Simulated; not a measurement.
# Quasiparticle gap of Bi2Te2Se (layers cut from the bulk crystal)

How far does one-shot GW move the PBE gap of Bi2Te2Se (layers cut from the bulk crystal)?

Program: an electronic-structure code. Level of theory: PBE, then G0W0 on it, plane waves, PAW. Results are calculated unless marked as measured.

## (1) Set-up

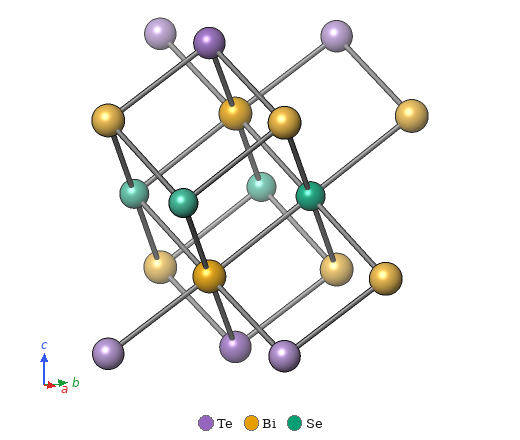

The starting structure, seen from the side, with the c axis up (tellurium purple, bismuth orange, selenium teal). Some periodic images of atoms are drawn too.

The cell holds 5 atoms: 2 Te, 2 Bi and 1 Se. Its edges and angles: a = 4.271 Å, b = 4.271 Å, c = 37.700 Å, α = 90.0°, β = 90.0°, γ = 120.0°. It derives from Bi2Te2Se. Vacuum lies along c.

The structure was relaxed with PBE-D3(BJ). The runs that relaxed it are not among those shown. Spin-orbit coupling is left out unless a step names it. The Coulomb interaction is cut off across the vacuum.

## (2) The PBE band structure

Levels along a band path, at the cheap level, show where the edges lie and whether the meshes to come will hold them.

This step: DFT, PBE, plane waves, PAW; PAW set soft_1.

Contents of input.yaml:

```yaml
crystal:
  lattice:
    - [4.2708681807, 0.0, 0.0]
    - [-2.1354340904, 3.6986803407, 0.0]
    - [0.0, 0.0, 37.7]
  atoms:
    - { symbol: Te, position: [0.2195947973, 0.4391895927, 0.4036221036] }
    - { symbol: Bi, position: [0.5529281307, 0.1058562593, 0.4509186081] }
    - { symbol: Se, position: [0.886261464, 0.772522926, 0.5] }
    - { symbol: Bi, position: [0.2195947973, 0.4391895927, 0.5490813919] }
    - { symbol: Te, position: [0.5529281307, 0.1058562593, 0.5963778964] }
  periodic: [true, true, false]
kpoints:
  mp_grid: { grid: [6, 6, 1] }
  band_path:
    path:
      - [0, 0, 0]
      - [0.5, 0, 0]
      - [0.3333333333333, 0.3333333333333, 0]
      - [0, 0, 0]
    npoints: 10
hamiltonian:
  xc: pbe
  pseudopotentials: { kind: paw, paw: { folder: soft_1 } }
scf:
  occupations: { method: fermi_dirac, width: 0.02 }
  n_extra_bands: 5
output:
  eigenvalues: true
  write_density: true
  write_potential: true
  elf: true
  volumetric_format: npy
```

Launch:

```
$ dft run input.yaml --threads 4 --pin off --max-ram 17510MiB --backend cpu --events-out ev --progress --plain --runs-dir out
```

Numbers of over 12 decimals in the logs are rounded to 6 here.

The program printed:

```text
scf.n_extra_bands = 5 over 39 filled bands (N_el = 78.0): the run solves 44 bands
Engine: dft, x86_64-unknown-linux-gnu
Pseudopotentials: kind: paw
Pseudopotential: Te, paw, valence charge 16, recommended cutoff 420 eV (normal), soft_1/Te.paw
Pseudopotential: Bi, paw, valence charge 15, recommended cutoff 420 eV (normal), soft_1/Bi.paw
Pseudopotential: Se, paw, valence charge 16, recommended cutoff 420 eV (normal), soft_1/Se.paw
Functional definition: PBE
  parameter kappa = 0.804
  parameter beta = 0.066725
  exchange = pbe_x(kappa = kappa, mu = beta*pi^2/3)
  correlation = pbe_c(beta = beta)
Crystal: 5 atoms, lattice volume = 595.531 Å³
Basis set: ecut = 420 eV, 11639 PW (Γ)
Bands: 44, of which v1, the nominal top of the filled ones, is band 39 counted from 1 (38 counted from 0)
Symmetry: 12 space group operations
Space group: P-3m1 (ITA 164), of the structure as read, at distance tolerance 8.4e-5 Å
k-points: 7 of 36
Non-local potential: Te, projectors of the file, l = 0: 2, l = 1: 2, l = 2: 2, l = 3: 1
Non-local potential: Bi, projectors of the file, l = 0: 2, l = 1: 2, l = 2: 2, l = 3: 1
Non-local potential: Se, projectors of the file, l = 0: 2, l = 1: 2, l = 2: 3, l = 3: 1
PAW form: soft (Blöchl's): semilocal exchange-correlation on the pseudo side does not see the compensation charge
PAW one-centre angular grid: Te, 590 points (default); XC on 64 Gauss nodes
PAW one-centre angular grid: Bi, 590 points (default); XC on 64 Gauss nodes
PAW one-centre angular grid: Se, 590 points (default); XC on 64 Gauss nodes
Initial density: superposition of atomic densities (neutral atoms: chi_scale 0, normalization atom)
Initial wavefunctions: pseudopotential atomic-orbital guess
Functional: x = pbe(κ = 0.804, μ = 0.219515), c = pbe(β = 0.066725)
iter 1 solved again at ethr=2.54e-3 eV; its pass at ethr=3.10e-3 eV (dr2=1.98e0 eV) is discarded
SCF iter   1: F=—  HF=-44229.615862 eV  |F-HF|=—  |Δ(HF+E_count)|=         —  Δρ=1.22e-2  dr2=1.99e0  ethr=2.54e-3  ⟨swp⟩=1.0  Hψ=2130  notcnv=0
preconditioner: auto → Resta (q_TF=auto, 1.944 Å⁻¹)  ε∞=2.0  [insulator: Δε(μ)=1.370 eV  Ē_g=7.957 eV  σ=0.020 eV  W_gap=1.00  n_scr=88 (ndim 8)  ℏωp=8.1 eV  f_vac=0.704  D(μ)=0.00/eV (n_scr^D=0)  ε∞_Penn≈2.0  vacuum switching on, ρ_ref=4.6e-3 e/Å³]
SCF iter   2: F=—  HF=-44229.188842 eV  |F-HF|=—  |Δ(HF+E_count)|=   4.27e-1  Δρ=4.75e-3  dr2=5.32e-1  ethr=2.54e-3  ⟨swp⟩=4.0  Hψ=564  notcnv=0
SCF iter   3: F=—  HF=-44229.204319 eV  |F-HF|=—  |Δ(HF+E_count)|=   1.55e-2  Δρ=4.17e-3  dr2=7.00e-1  ethr=6.82e-4  ⟨swp⟩=4.0  Hψ=546  notcnv=0  defer=6
SCF iter   4: F=—  HF=-44229.138175 eV  |F-HF|=—  |Δ(HF+E_count)|=   6.61e-2  Δρ=1.97e-3  dr2=2.84e-2  ethr=6.82e-4  ⟨swp⟩=3.4  Hψ=459  notcnv=0  defer=6
SCF iter   5: F=—  HF=-44229.138863 eV  |F-HF|=—  |Δ(HF+E_count)|=   6.88e-4  Δρ=4.60e-4  dr2=9.67e-4  ethr=3.65e-5  ⟨swp⟩=3.3  Hψ=539  notcnv=0  defer=6
SCF iter   6: F=—  HF=-44229.139225 eV  |F-HF|=—  |Δ(HF+E_count)|=   3.63e-4  Δρ=1.06e-4  dr2=5.41e-5  ethr=1.24e-6  ⟨swp⟩=3.6  Hψ=654  notcnv=0  defer=6
SCF iter   7: F=—  HF=-44229.139114 eV  |F-HF|=—  |Δ(HF+E_count)|=   1.12e-4  Δρ=2.64e-5  dr2=4.21e-6  ethr=6.94e-8  ⟨swp⟩=3.1  Hψ=637  notcnv=0  defer=6
SCF iter   8: F=—  HF=-44229.139118 eV  |F-HF|=—  |Δ(HF+E_count)|=   4.54e-6  Δρ=5.69e-6  dr2=3.63e-7  ethr=5.40e-9  ⟨swp⟩=2.6  Hψ=466  notcnv=0  defer=6
SCF iter   9: F=-44229.139119 eV  HF=-44229.139119 eV  |F-HF|=1.99e-8  |Δ(HF+E_count)|=   3.19e-7  Δρ=1.76e-6  dr2=1.57e-8  ethr=1.28e-10  ⟨swp⟩=12.6  Hψ=1053  notcnv=0
SCF 1 converged in 9 iterations: F = -44229.139119 eV  dr2 = 1.57e-8
  greatest PAW one-centre occupation: 1.000 electrons in one spin orbital (limit 2), on the Se atom at site 2 (counted from 0), in its partial waves of l = 2
NSCF: frozen V_eff on 31 k-points
WARN: The output density's exchange-correlation potential varies sharply where the density is thin. Do not read a vacuum level from v_tot or v_xc, or from such a field of the output density. On a cell that repeats whose density bears no net charge and no dipole along the vacuum's axis use v_es (v_loc + v_h of the components); under efield.dipole_correction with no amplitude use v_es + v_field, which holds any externa [...]
SCF converged after 9 iterations
Free energy (F): -44229.139119 eV
Harris-Foulkes:  -44229.139119 eV  (|F-HF|=1.99e-8)
Internal energy: -44229.139119 eV  (E = F + TS)
E sigma→0 (E₀):  -44229.139119 eV
Fermi energy:    -4.981708 eV
--- Per-component energies (eV) ---
  E_band       = -2199.138587
  E_kinetic    = 958.540488
  E_local      = -231076.784401  (includes V_loc(G=0)·N_el)
  E_nonlocal   = 594.693406
  E_hartree    = 114722.488861
  E_xc         = -634.123429
  E_vxc        = -556.934485  (∫ρ·V_xc dr)
  E_paw        = -32795.313475  (= ΣΔE_a)
  E_vpaw       = -1563.636202  (= ΣTr[D̂ρ^β])
  E_aug_tail   = 0.000234  (compensation charges beyond the density's cutoff)
  E_ewald      = 104001.359198
  E_smearing   = -0.000000  (= −TS)
  E_closure    = -0.000000  (closes the sum)
  Σ components = -44229.139119   (vs F -44229.139119, Δ=0.00e0)
--- Band table (eV; the first three rows and the last of 7) ---
  k-point 0: bands = [... 35 lower, -6.0002, -5.7777, -5.7054, -5.7054, -4.4444, -3.5959, -3.5959, -2.8684, ... 1 higher]
  k-point 1: bands = [... 35 lower, -6.3461, -5.7884, -5.7660, -5.5552, -3.8540, -3.2190, -3.0781, -2.5325, ... 1 higher]
  k-point 2: bands = [... 35 lower, -6.9197, -6.4444, -5.9502, -5.7795, -3.8012, -2.9133, -2.7309, -2.0770, ... 1 higher]
  k-point 6: bands = [... 35 lower, -7.6010, -6.6950, -5.8539, -5.8539, -3.5076, -2.4497, -2.4497, -1.6098, ... 1 higher]
```

Run time: 5.7 s. Hardware: 4 threads of Intel Xeon 6975P-C (Granite Rapids), shared host; peak memory 1.1 GiB.

In the SCF lines HF is the Harris–Foulkes energy and dr2 the Hartree energy of the density residual, in eV; the loop may stop once dr2 is under the threshold and the program's other checks hold. Hψ counts applications of the Hamiltonian.

This step gave:

| Quantity | Value |
| --- | --- |
| filled bands | 39 |
| gap | 0.9327 eV |
| valence top at | k = (0.067, 0.067, 0.000) |
| conduction bottom at | Γ |
| least direct gap | 1.250 eV |
| cell height | 37.7 Å |
| thickness between outer atoms | 7.267 Å |
| ionisation potential (top face) | 5.377 eV |
| electron affinity (top face) | 4.444 eV |

The gap is indirect, with the least direct gap 0.32 eV higher.

The electronic bands at the labelled points (eV, zero at the top of the highest nominally filled band):

```
point  band 36  band 37  band 38  band 39  band 40  band 41  band 42  band 43
    Γ    -0.62    -0.40    -0.33    -0.33     0.93     1.78     1.78     2.51
    M    -1.78    -1.08    -0.70    -0.67     1.66     2.40     2.47     3.40
    K    -2.22    -1.32    -0.48    -0.48     1.87     2.93     2.93     3.77
    Γ    -0.62    -0.40    -0.33    -0.33     0.93     1.78     1.78     2.51
```

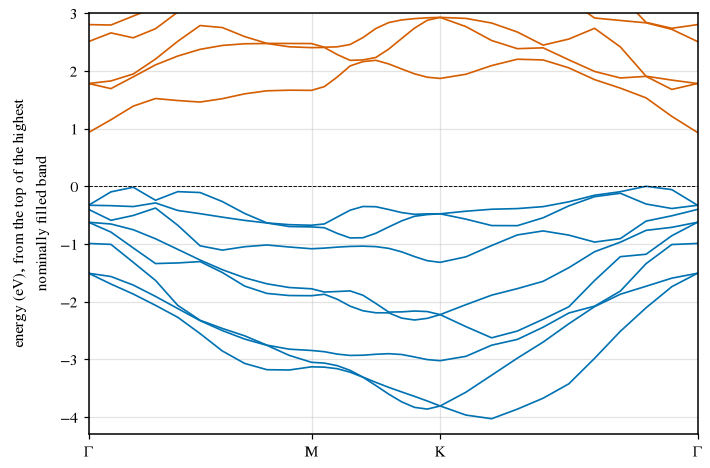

Electronic bands along the path; lines of filled and empty bands in two colours.

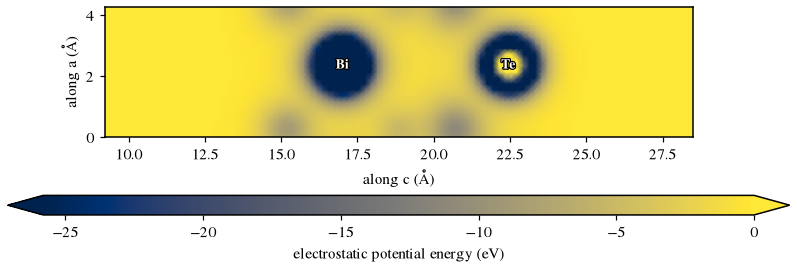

Electrostatic potential energy in the ca plane at fractional y = 0.106, with atoms of Bi and Te within 0.2 Å of it. With pseudopotentials it is smooth inside the atoms' cores, unlike the true potential. The far vacuum is left out of the map.

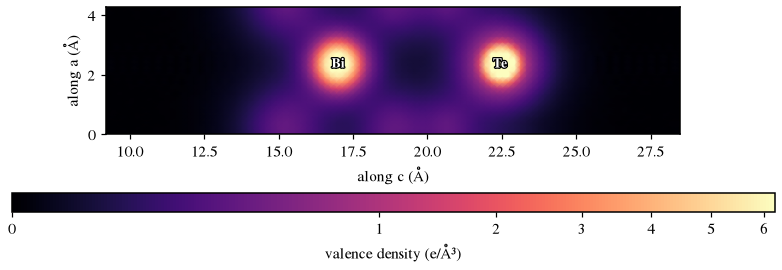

Valence density in the ca plane at fractional y = 0.106, with atoms of Bi and Te within 0.2 Å of it. It is the smooth field of the valence electrons, not physical close to the nuclei. The colour scale is stretched toward low values. The far vacuum is left out of the map.

## (3) G0W0 on the 6×6×1 mesh

G0W0 replaces the xc potential by the self-energy, built once from these orbitals. Only a window of levels is corrected, while the sums run over the empty bands that the input names. This step takes PAW set soft_1 files.

This step: G0W0 on PBE, plane waves, PAW; PAW set soft_1.

input.yaml, the sections that differ from step 2:

```yaml
kpoints:
  mp_grid: { grid: [6, 6, 1] }
scf:
  occupations: { method: fixed }
  convergence: { dr2_threshold: 1.0e-10 }
gw:
  n_empty_bands: 708
  ecut_chi: 65.0
  qp_bands: [v2, c2]
  qp_kpoints: band_edges
  screening: { model: contour_deformation }
# crystal, hamiltonian: as in step 2
# output: removed
```

The program printed:

```text
[...]
Crystal: 5 atoms, lattice volume = 595.531 Å³
Basis set: ecut = 420 eV, 11639 PW (Γ)
Bands: 47, of which v1, the nominal top of the filled ones, is band 39 counted from 1 (38 counted from 0)
Symmetry: 12 space group operations
[...]
k-points: 7 of 36
[...]
SCF iter  11: F=-44229.139119 eV  HF=-44229.139119 eV  |F-HF|=5.82e-11  |Δ(HF+E_count)|=   1.03e-9  Δρ=1.09e-7  dr2=8.48e-11  ethr=1.00e-12  ⟨swp⟩=26.3  Hψ=2221  notcnv=0
SCF 1 converged in 11 iterations: F = -44229.139119 eV  dr2 = 8.48e-11
[...]
NSCF: frozen V_eff on 7 k-points
G₀W₀ screening: q 1/7
[... further progress lines ...]
SCF converged after 11 iterations
Free energy (F): -44229.139119 eV
[...]
Internal energy: -44229.139119 eV  (E = F + TS)
E sigma→0 (E₀):  -44229.139119 eV
Fermi energy:    -5.555144 eV
[...]
--- Band table (eV; the first three rows and the last of 7) ---
  k-point 0: bands = [... 35 lower, -6.0002, -5.7776, -5.7054, -5.7054, -4.4444, -3.5959, -3.5959, -2.8684, ... 4 higher]
  k-point 1: bands = [... 35 lower, -6.3460, -5.7884, -5.7660, -5.5551, -3.8540, -3.2190, -3.0781, -2.5325, ... 4 higher]
  k-point 2: bands = [... 35 lower, -6.9197, -6.4444, -5.9502, -5.7794, -3.8012, -2.9133, -2.7309, -2.0770, ... 4 higher]
  k-point 6: bands = [... 35 lower, -7.6010, -6.6949, -5.8539, -5.8539, -3.5076, -2.4497, -2.4497, -1.6097, ... 4 higher]
--- G₀W₀: contour deformation, 7 samples at zero and on the imaginary axis and 2 off it, 36 q-points, 708 empty bands' worth ---
  eigenvalues of the whole cell's RPA ε∞ on this k-mesh (on a slab, of 1 + 4πα/V) = 1.2489, 6.7679, 6.7679; static W/v taken at q = 0 is 0.325218
  bands read: the sum over 747 bands ends inside a degenerate multiplet in 1 slot, whose members it reads at an even weight; the widest, k=0: bands 747 to 748 (counted from 1) at 1/2 each
  gw.qp_kpoints: band_edges: 7 of 7 stored k-points solved, in 1 pass; an edge of the gap read off the rows below is read off those points alone
    ik  band        ε_KS         Σx   Σc(E_QP)       V_xc       Z   E_QP_lin       E_QP  E_QP is
     0    38     -5.7054   -15.6799     1.2599   -14.1391  0.7113    -5.9891    -5.9863  root
     0    39     -5.7054   -15.6799     1.2599   -14.1391  0.7113    -5.9891    -5.9863  root
     0    40     -4.4444    -9.5207    -2.8460   -12.5942  0.7465    -4.2155    -4.2169  root
     0    41     -3.5959   -10.2208    -2.7967   -13.2671  0.7320    -3.3443    -3.3462  root
     1    38     -5.7660   -15.8656     1.3854   -14.2059  0.7095    -6.0430    -6.0403  root
     1    39     -5.5551   -15.5719     1.0980   -14.2501  0.7165    -5.7806    -5.7790  root
     1    40     -3.8540    -9.8135    -2.8648   -12.9212  0.7378    -3.6092    -3.6110  root
     1    41     -3.2190   -10.3989    -2.9327   -13.6101  0.7276    -2.9380    -2.9406  root
     2    38     -5.9502   -15.8929     1.5209   -14.0885  0.7062    -6.2367    -6.2336  root
     2    39     -5.7794   -14.9713     0.9798   -13.7625  0.7158    -6.0103    -6.0085  root
     2    40     -3.8012    -9.5595    -2.8596   -12.6406  0.7384    -3.5783    -3.5798  root
     2    41     -2.9133   -10.2747    -3.0750   -13.6389  0.7226    -2.6209    -2.6241  root
     3    38     -6.0810   -15.1348     1.2766   -13.5855  0.7082    -6.3565    -6.3536  root
     3    39     -6.0520   -15.8813     1.5773   -14.0134  0.7045    -6.3459    -6.3425  root
     3    40     -3.7143    -9.3136    -2.9679   -12.5009  0.7376    -3.4934    -3.4949  root
     3    41     -2.9737    -9.0220    -3.1086   -12.3548  0.7285    -2.7477    -2.7495  root
     4    38     -5.7162   -15.3009     1.0673   -14.0073  0.7149    -5.9443    -5.9425  root
     4    39     -5.6455   -15.6329     1.1363   -14.2608  0.7144    -5.8832    -5.8813  root
     4    40     -3.3245   -10.0413    -3.0209   -13.3437  0.7317    -3.0405    -3.0430  root
     4    41     -3.1855    -9.9717    -2.9725   -13.2062  0.7298    -2.9212    -2.9236  root
     5    38     -6.1281   -15.6159     1.5625   -13.7652  0.7033    -6.4197    -6.4163  root
     5    39     -5.6772   -15.5755     1.1476   -14.1989  0.7144    -5.9081    -5.9063  root
     5    40     -3.3431    -9.3866    -3.0057   -12.6305  0.7329    -3.1032    -3.1050  root
     5    41     -3.0142    -9.7430    -3.1486   -13.1623  0.7258    -2.7408    -2.7435  root
     6    38     -5.8539   -15.5758     1.3379   -13.9827  0.7101    -6.1114    -6.1090  root
     6    39     -5.8539   -15.5758     1.3379   -13.9827  0.7101    -6.1114    -6.1090  root
     6    40     -3.5076    -9.1974    -2.9800   -12.4044  0.7332    -3.2789    -3.2806  root
     6    41     -2.4497    -9.8229    -3.3678   -13.4941  0.7154    -2.1426    -2.1463  root
```

It took 5.5 min on 4 threads; peak memory 6.8 GiB.

This step gave:

```yaml
bands_summed: 747
plane_waves_in_the_screening_matrix: 703
q_points_in_the_mesh: 36
g0w0_gap_on_the_mesh: 1.562 eV
k_of_the_valence_top: 0, 0.1667, 0
k_of_the_conduction_bottom: 0, 0, 0
starting_gap_on_the_mesh: 1.111 eV
z_at_the_valence_top: 0.7165
z_at_the_conduction_bottom: 0.7465
least_direct_g0w0_gap_on_the_computed_points: 1.769 eV
```

The gap on the mesh goes from 1.11 eV to 1.56 eV, a correction of +0.45 eV. Between the two edge states, bare exchange in place of the xc potential would open the gap by 4.40 eV, and correlation takes back 3.94 eV. The start differs from the 0.93 eV found before because this mesh misses an edge.

(Part 1 of 2 ends here.)

[Paths, hosts, dates, memory and timing lines, banners, echoed tables and standing remarks are left out of the program output.]

[Logs are printed without paths, hosts, clocks, repeated set-up lines and the standing remarks that a program may print on its own settings, such as how far it seeks lower states.]

[Runs of the session that timed out or met a known fault of the program may be left out.]

[Cells called generated may have been cut or substituted from an entry of the Crystallography Open Database or the Materials Project.]

[Hosts, paths, dates, database ids (printed as entryN), source tags and the programs' standing remarks are cut or masked in the printed files.]
